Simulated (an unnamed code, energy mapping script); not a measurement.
**Ba2FeMoO6: J from the energies of magnetic orders**

How strongly do the moments of Ba2FeMoO6 couple under PBEsol+U (3.6/1.6 eV, AMF)? The plan is to run several orders and fit a Heisenberg model.

Main program and level: unnamed code; PBEsol with U = 3.6 eV on Fe d and U = 1.6 eV on Mo d, around mean field, standard search for lower states, double counting around the mean field; plane waves, collinear spin, no spin–orbit coupling.

### Step 1. The structure

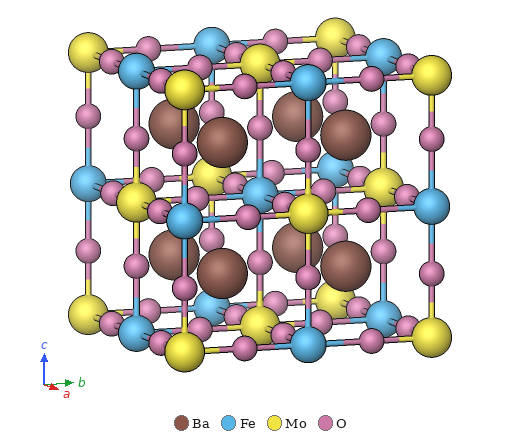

The cell as given, slightly off an axis (barium brown, iron blue, molybdenum yellow, oxygen pink). This picture shows the conventional cell, with its axes. Some periodic images of atoms are drawn too.

A Hubbard U penalises fractional filling of the shell. It raises the cost of virtual hops to the neighbours, so couplings that rest on such hops usually weaken. Double counting around the mean field suits weakly correlated, itinerant shells better than the localised limit. Settings are also changed on purpose: standard search for lower states, double counting around the mean field.

### Step 2. Which atoms carry moments

One run in the crystal's own cell, under PBE with U = 4.05 eV on Fe d and U = 1.8 eV on Mo d, shows which elements keep a moment. Transition or f elements with 0.3 μB or more enter the spin model; moments induced on other atoms do not.

File input.yaml:

```yaml
crystal:
  lattice:
    - [0.0, 4.0345, 4.0345]
    - [4.0345, 0.0, 4.0345]
    - [4.0345, 4.0345, 0.0]
  atoms:
    - { symbol: Ba, position: [0.25, 0.25, 0.25] }
    - { symbol: Ba, position: [0.75, 0.75, 0.75] }
    - { symbol: Fe, position: [0.5, 0.5, 0.5], spin: 4.0 }
    - { symbol: Mo, position: [0.0, 0.0, 0.0], spin: 2.0 }
    - { symbol: O, position: [0.7568, 0.2432, 0.2432] }
    - { symbol: O, position: [0.2432, 0.7568, 0.2432] }
    - { symbol: O, position: [0.2432, 0.7568, 0.7568] }
    - { symbol: O, position: [0.7568, 0.2432, 0.7568] }
    - { symbol: O, position: [0.2432, 0.2432, 0.7568] }
    - { symbol: O, position: [0.7568, 0.7568, 0.2432] }
magnetization:
  spin_polarized: true
kpoints:
  mp_grid: { grid: [6, 6, 6] }
hamiltonian:
  xc: pbe
  hubbard:
    sites:
      - { species: Fe, l: d, u_eff: 4.05 }
      - { species: Mo, l: d, u_eff: 1.8 }
scf:
  occupations: { method: fermi_dirac, width: 0.05 }
output:
  eigenvalues: true
```

The run is started by

```console
$ dft run input.yaml --threads 4 --pin off --max-ram 9216MiB --backend cpu --events-out ev --progress --plain --runs-dir out
```

Numbers of over 12 decimals in the logs are rounded to 6 here.

What it wrote:

```text
Ba: projections on atomic orbitals take those of the free atom [Kr 4d10] 5s2 5p6 6s2, of charge +0.00 (hamiltonian.pseudopotentials.projection_atoms); the dataset's partial waves leave at most 9.7e-6 of an orbital's norm unspanned inside its sphere
Fe: projections on atomic orbitals take those of the free atom [Ne] 3s2 3p6 3d6 4s2, of charge +0.00 (hamiltonian.pseudopotentials.projection_atoms); the dataset's partial waves leave at most 1.1e-6 of an orbital's norm unspanned inside its sphere
Mo: projections on atomic orbitals take those of the free atom [Ar 3d10] 4s2 4p6 4d5 5s1, of charge +0.00 (hamiltonian.pseudopotentials.projection_atoms); the dataset's partial waves leave at most 6.0e-6 of an orbital's norm unspanned inside its sphere
O: projections on atomic orbitals take those of the free atom [He] 2s2 2p4, of charge +0.00 (hamiltonian.pseudopotentials.projection_atoms); the dataset's partial waves leave at most 1.9e-8 of an orbital's norm unspanned inside its sphere
Engine: dft, aarch64-unknown-linux-gnu
Pseudopotentials: kind: paw
Pseudopotential: Ba, paw, valence charge 10, recommended cutoff 420 eV (normal), Ba.paw
Pseudopotential: Fe, paw, valence charge 16, recommended cutoff 420 eV (normal), Fe.paw
Pseudopotential: Mo, paw, valence charge 14, recommended cutoff 420 eV (normal), Mo.paw
Pseudopotential: O, paw, valence charge 6, recommended cutoff 420 eV (normal), O.paw
Functional definition: PBE
  parameter kappa = 0.804
  parameter beta = 0.066725
  exchange = pbe_x(kappa = kappa, mu = beta*pi^2/3)
  correlation = pbe_c(beta = beta)
Crystal: 10 atoms, lattice volume = 131.341 Å³
Basis set: ecut = 420 eV, 2637 PW (Γ)
Bands: 56, of which v1, the nominal top of the filled ones, is band 43 counted from 1 (42 counted from 0)
Symmetry: 48 space group operations
Space group: Fm-3m (ITA 225), of the structure as read, at distance tolerance 5.1e-5 Å
Magnetic group: BNS 225.116 (UNI 1618), of the structure as read, at distance tolerance 5.1e-5 Å
k-points: 16 of 216
Non-local potential: Ba, projectors of the file, l = 0: 3, l = 1: 2, l = 2: 2, l = 3: 2
Non-local potential: Fe, projectors of the file, l = 0: 3, l = 1: 2, l = 2: 3, l = 3: 1
Non-local potential: Mo, projectors of the file, l = 0: 3, l = 1: 2, l = 2: 2, l = 3: 1
Non-local potential: O, projectors of the file, l = 0: 2, l = 1: 2, l = 2: 1
PAW form: soft (Blöchl's): semilocal exchange-correlation on the pseudo side does not see the compensation charge
PAW one-centre angular grid: Ba, 194 points (default); XC on 64 Gauss nodes
PAW one-centre angular grid: Fe, 590 points (default); XC on 64 Gauss nodes
PAW one-centre angular grid: Mo, 590 points (default); XC on 64 Gauss nodes
[...]
spin=Collinear: Resta preconditioning applied to the charge; magnetization (m = ρ↑ − ρ↓) channel mixes plain (no charge-response kernel on spin).
[...]
SCF 4 converged in 3 iterations: F = -24744.471201 eV  dr2 = 1.61e-9
Symmetry: 4 space group operations
k-points: 68 of 216
[...]
spin=Collinear: Resta preconditioning applied to the charge; magnetization (m = ρ↑ − ρ↓) channel mixes plain (no charge-response kernel on spin).
[...]
an SCF along what the orbitals of the run's state read of its open shells (or to have them read: on a GPU, or by another smearing), with 44 of the crystal's symmetry operations given up (68 k-points in place of 16), reached no lower state that the run goes on to. This is no proof of a minimum
Starting moments: Σ|m| = 9 μB on 2 of 10 sites
[...]
spin=Collinear: Kerker preconditioning applied to the charge; magnetization (m = ρ↑ − ρ↓) channel mixes plain (no charge-response kernel on spin).
[...]
SCF 5 converged in 22 iterations: F = -24744.222858 eV  dr2 = 1.91e-8
SCF converged after 3 iterations
Magnetization: 4.0000 μB (45.0000 up, 41.0000 down)
Absolute magnetization: 4.1219 μB (∫|ρ↑−ρ↓|, with the PAW one-centre terms)
Spin contamination: 0.0523 ħ² per cell (⟨S²⟩ above its minimum at these occupations)
Per-site moments (μB) at R_I (Å): [(-0.00135139, 1.177007), (-0.00135139, 1.177007), (3.445740, 0.854749), (0.000881926, 0.809482), (0.039914, 0.809482), (0.035030, 0.809482), (0.039914, 0.809482), (0.035030, 0.809482), (0.039914, 0.809482), (0.039914, 0.809482)]
Free energy (F): -24744.471201 eV
Harris-Foulkes:  -24744.471201 eV  (|F-HF|=1.24e-10)
Internal energy: -24744.470510 eV  (E = F + TS)
E sigma→0 (E₀):  -24744.470855 eV
Entropy (-TS):   -0.000691 eV (-0.069 meV/atom)
Fermi energy:    12.296387 eV
--- Per-component energies (eV) ---
  E_band       = -415.978540
  E_kinetic    = 2170.547116
  E_local      = -6610.855456  (includes V_loc(G=0)·N_el)
  E_nonlocal   = 771.453852
  E_hartree    = 2606.046043
  E_xc         = -1081.501193
  E_vxc        = -1218.623424  (∫ρ·V_xc dr)
  E_hubbard    = 3.087104  (on-site DFT+U / exact-exchange correction)
  E_vhub       = -10.093664  (the Hubbard potential's part of the band-sum identity)
  E_paw        = -15969.376364  (= ΣΔE_a)
  E_vpaw       = -730.515614  (= ΣTr[D̂ρ^β])
  E_aug_tail   = 0.015158  (compensation charges beyond the density's cutoff)
  E_ewald      = -6633.886770
  E_smearing   = -0.000691  (= −TS)
  E_closure    = -0.000000  (closes the sum)
  Σ components = -24744.471201   (vs F -24744.471201, Δ=0.00e0)
--- Band table (eV; the first three rows and the last of 92) ---
  k-point 0 ↑: bands = [... 39 lower, 10.1976, 10.2063, 10.2257, 10.4380, 10.4818, 10.4916, 13.1797, 13.2143, ... 9 higher]
  k-point 1 ↑: bands = [... 39 lower, 9.9728, 10.2720, 10.3172, 10.3928, 10.6033, 10.7107, 13.1773, 13.2257, ... 9 higher]
  k-point 2 ↑: bands = [... 39 lower, 9.9585, 9.9670, 10.0066, 10.1893, 11.1909, 11.3441, 13.1379, 13.2167, ... 9 higher]
  k-point 45 ↓: bands = [... 39 lower, 10.4588, 12.1603, 12.3877, 13.5571, 13.6018, 15.1300, 15.3481, 15.4827, ... 9 higher]
Occupation matrices written to <dir>
```

Elapsed: 3.8 min, on 4 threads of Arm Neoverse V2, shared host; peak memory 2.8 GiB.

In the SCF lines HF is the Harris–Foulkes energy and dr2 the Hartree energy of the density residual, in eV; the loop may stop once dr2 is under the threshold and the program's other checks hold. Hψ counts applications of the Hamiltonian.

Spin moment in the sphere by atom:

```csv
atom,spin moment in the sphere (μB)
Ba1,0.00
Ba2,0.00
Fe3,3.45
Mo4,0.00
O5,0.04
O6,0.04
O7,0.04
O8,0.04
O9,0.04
O10,0.04
```

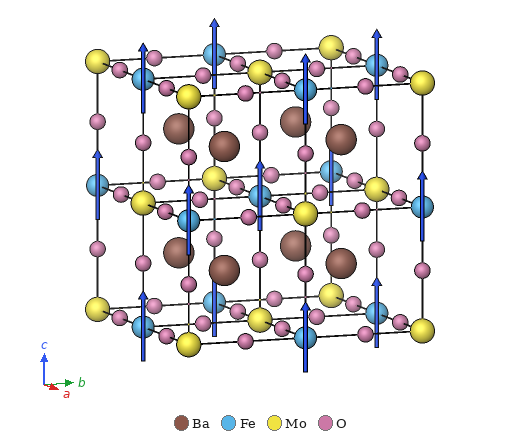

Spin moment in the sphere as arrows, the longest 3.45 μB. Up and down stand for the sign. Arrows give size and sign along the axis of quantisation, drawn up and down the page. Some periodic images of atoms are drawn too.

The run ends ferromagnetic; Fe carries the moments.

### Step 3. Order 1: parallel, cell A of 20 atoms

Each cell gets its own parallel run on the same mesh, so that most of the mesh error cancels in the differences.

File input.yaml:

```yaml
crystal:
  lattice:
    - [0.0, -4.0345, -4.0345]
    - [-4.0345, 0.0, -4.0345]
    - [4.0345, 4.0345, -8.069]
  atoms:
    - { symbol: Ba, position: [0.125, 0.125, 0.625] }
    - { symbol: Ba, position: [0.625, 0.625, 0.125] }
    - { symbol: Ba, position: [0.375, 0.375, 0.875] }
    - { symbol: Ba, position: [0.875, 0.875, 0.375] }
    - { symbol: Fe, position: [0.75, 0.75, 0.75], spin: 4.0 }
    - { symbol: Fe, position: [0.25, 0.25, 0.25], spin: 4.0 }
    - { symbol: Mo, position: [0.5, 0.5, 0.5] }
    - { symbol: Mo, position: [0.0, 0.0, 0.0] }
    - { symbol: O, position: [0.6216, 0.1352, 0.6216] }
    - { symbol: O, position: [0.1216, 0.6352, 0.1216] }
    - { symbol: O, position: [0.1352, 0.6216, 0.6216] }
    - { symbol: O, position: [0.6352, 0.1216, 0.1216] }
    - { symbol: O, position: [0.8784, 0.3648, 0.8784] }
    - { symbol: O, position: [0.3784, 0.8648, 0.3784] }
    - { symbol: O, position: [0.3648, 0.8784, 0.8784] }
    - { symbol: O, position: [0.8648, 0.3784, 0.3784] }
    - { symbol: O, position: [0.8784, 0.8784, 0.8784] }
    - { symbol: O, position: [0.3784, 0.3784, 0.3784] }
    - { symbol: O, position: [0.6216, 0.6216, 0.6216] }
    - { symbol: O, position: [0.1216, 0.1216, 0.1216] }
magnetization:
  spin_polarized: true
kpoints:
  mp_grid: { grid: [5, 5, 5] }
hamiltonian:
  xc: pbesol
  hubbard:
    sites:
      - { species: Fe, l: d, u_eff: 3.6 }
      - { species: Mo, l: d, u_eff: 1.6 }
    double_counting: amf
scf:
  occupations: { method: fermi_dirac, width: 0.05 }
  lower_state_search: standard
output:
  eigenvalues: true
```

What it wrote:

```text
Ba: projections on atomic orbitals take those of the free atom [Kr 4d10] 5s2 5p6 6s2, of charge +0.00 (hamiltonian.pseudopotentials.projection_atoms); the dataset's partial waves leave at most 9.7e-6 of an orbital's norm unspanned inside its sphere
Fe: projections on atomic orbitals take those of the free atom [Ne] 3s2 3p6 3d6 4s2, of charge +0.00 (hamiltonian.pseudopotentials.projection_atoms); the dataset's partial waves leave at most 1.1e-6 of an orbital's norm unspanned inside its sphere
Mo: projections on atomic orbitals take those of the free atom [Ar 3d10] 4s2 4p6 4d5 5s1, of charge +0.00 (hamiltonian.pseudopotentials.projection_atoms); the dataset's partial waves leave at most 6.0e-6 of an orbital's norm unspanned inside its sphere
O: projections on atomic orbitals take those of the free atom [He] 2s2 2p4, of charge +0.00 (hamiltonian.pseudopotentials.projection_atoms); the dataset's partial waves leave at most 1.9e-8 of an orbital's norm unspanned inside its sphere
Engine: dft, aarch64-unknown-linux-gnu
Pseudopotentials: kind: paw
Pseudopotential: Ba, paw, valence charge 10, recommended cutoff 420 eV (normal), Ba.paw
Pseudopotential: Fe, paw, valence charge 16, recommended cutoff 420 eV (normal), Fe.paw
Pseudopotential: Mo, paw, valence charge 14, recommended cutoff 420 eV (normal), Mo.paw
Pseudopotential: O, paw, valence charge 6, recommended cutoff 420 eV (normal), O.paw
Functional definition: PBEsol
  exchange = pbesol_x
  correlation = pbesol_c
Crystal: 20 atoms, lattice volume = 262.681 Å³
Basis set: ecut = 420 eV, 5173 PW (Γ)
Bands: 110, of which v1, the nominal top of the filled ones, is band 86 counted from 1 (85 counted from 0)
Symmetry: 24 space group operations
Space group: Fm-3m (ITA 225), of the structure as read, at distance tolerance 6.4e-5 Å
Magnetic group: BNS 225.116 (UNI 1618), of the structure as read, at distance tolerance 6.4e-5 Å
k-points: 19 of 125
Non-local potential: Ba, projectors of the file, l = 0: 3, l = 1: 2, l = 2: 2, l = 3: 2
Non-local potential: Fe, projectors of the file, l = 0: 3, l = 1: 2, l = 2: 3, l = 3: 1
Non-local potential: Mo, projectors of the file, l = 0: 3, l = 1: 2, l = 2: 2, l = 3: 1
Non-local potential: O, projectors of the file, l = 0: 2, l = 1: 2, l = 2: 1
PAW form: soft (Blöchl's): semilocal exchange-correlation on the pseudo side does not see the compensation charge
PAW frozen core: Ba, regenerated for the run's functional, and the local potential with it (the file was generated under x = pbe(κ = 0.804, μ = 0.219515), c = pbe(β = 0.066725))
PAW frozen core: Fe, regenerated for the run's functional, and the local potential with it (the file was generated under x = pbe(κ = 0.804, μ = 0.219515), c = pbe(β = 0.066725))
[...]
point 4 (+, 2.6e-2 eV away): F - F(close) = -4.691e-3 eV
  point 5 (+, 1.0e-1 eV away): F - F(close) = -5.207e-3 eV
  point 6 (+, 4.1e-1 eV away): F - F(close) = +9.003e-2 eV
  point 7 (-, 6.4e-3 eV away): F - F(close) = -2.274e-3 eV
  point 8 (-, 2.6e-2 eV away): F - F(close) = -9.626e-3 eV
  point 9 (-, 1.0e-1 eV away): F - F(close) = -3.027e-2 eV
  point 10 (-, 4.1e-1 eV away): F - F(close) = +7.494e-2 eV
[...]
Starting moments: Σ|m| = 8 μB on 2 of 20 sites; this step starts from the density that it was given
[...]
spin=Collinear: Kerker preconditioning applied to the charge; magnetization (m = ρ↑ − ρ↓) channel mixes plain (no charge-response kernel on spin).
[...]
spin=Collinear: Kerker preconditioning applied to the charge; magnetization (m = ρ↑ − ρ↓) channel mixes plain (no charge-response kernel on spin).
[...]
SCF 2 converged in 8 iterations: F = -48890.826567 eV  dr2 = 2.48e-9
The result is that of the SCF that stage 1 started: 0.63 eV lower in free energy than the state whose close was followed first; 37 iterations were spent on what was left
[...]
spin=Collinear: Kerker preconditioning applied to the charge; magnetization (m = ρ↑ − ρ↓) channel mixes plain (no charge-response kernel on spin).
[...]
SCF 3 converged in 6 iterations: F = -48890.826567 eV  dr2 = 1.28e-8
an SCF from another whole filling of 2 corrected shells (4 electrons), with the run's symmetry operations kept, reached no lower state that the run goes on to. This is no proof of a minimum. Whole fillings of corrected shells: 1 of 1 tried, 0 with no close
Symmetry: 12 space group operations
Starting moments: Σ|m| = 6.42 μB on 2 of 20 sites
[...]
spin=Collinear: Kerker preconditioning applied to the charge; magnetization (m = ρ↑ − ρ↓) channel mixes plain (no charge-response kernel on spin).
[...]
spin-set hold released at iteration 6 (site moments contracting): the magnetisation degrees of freedom join the quasi-Newton model from the next iteration; the mixer history was flushed
[...]
SCF 4 converged in 20 iterations: F = -48890.145591 eV  dr2 = 1.37e-9
an SCF from antiferromagnetic starting moments (0.00, 0.00, 0.00, 0.00, 3.21, -3.21, 0.00, 0.00, 0.00, 0.00, 0.00, 0.00, 0.00, 0.00, 0.00, 0.00, 0.00, 0.00, 0.00, 0.00 Bohr magnetons, atom by atom) closed no lower than the state that the run had reached (+680.98 meV in free energy), which stands; the SCF set out from the atoms and, under a Hubbard term, can stand on another filling of the shells than the run's state, so that by this SCF it is not known whether that order lies lower
Symmetry: 8 space group operations
k-points: 39 of 125
[...]
spin=Collinear: Kerker preconditioning applied to the charge; magnetization (m = ρ↑ − ρ↓) channel mixes plain (no charge-response kernel on spin).
[...]
SCF 5 converged in 7 iterations: F = -48890.863957 eV  dr2 = 2.99e-8
[...]
spin=Collinear: Kerker preconditioning applied to the charge; magnetization (m = ρ↑ − ρ↓) channel mixes plain (no charge-response kernel on spin).
[...]
SCF 6 converged in 2 iterations: F = -48890.863957 eV  dr2 = 1.04e-8
Symmetry: 4 space group operations
k-points: 63 of 125
[...]
spin=Collinear: Kerker preconditioning applied to the charge; magnetization (m = ρ↑ − ρ↓) channel mixes plain (no charge-response kernel on spin).
```

Elapsed: 14 min, on 4 threads; peak memory 5.9 GiB.

The run was stopped unfinished when the time set aside for it ran out, so what it printed is not taken as a result.

(Continued in part 2 of 2.)

[Logs and program files are shortened in this print: banners, set-up blocks, solver, clock and traceback lines can be left out without a mark of their own.]

[Logs are printed without paths, hosts, clocks, repeated set-up lines and the standing remarks that a program may print on its own settings, such as how far it seeks lower states.]

[Hosts, paths, dates, database ids (printed as entryN), source tags and the programs' standing remarks are cut or masked in the printed files.]

[Where a cell is said to come from a database of computed structures, the database is the Materials Project.]
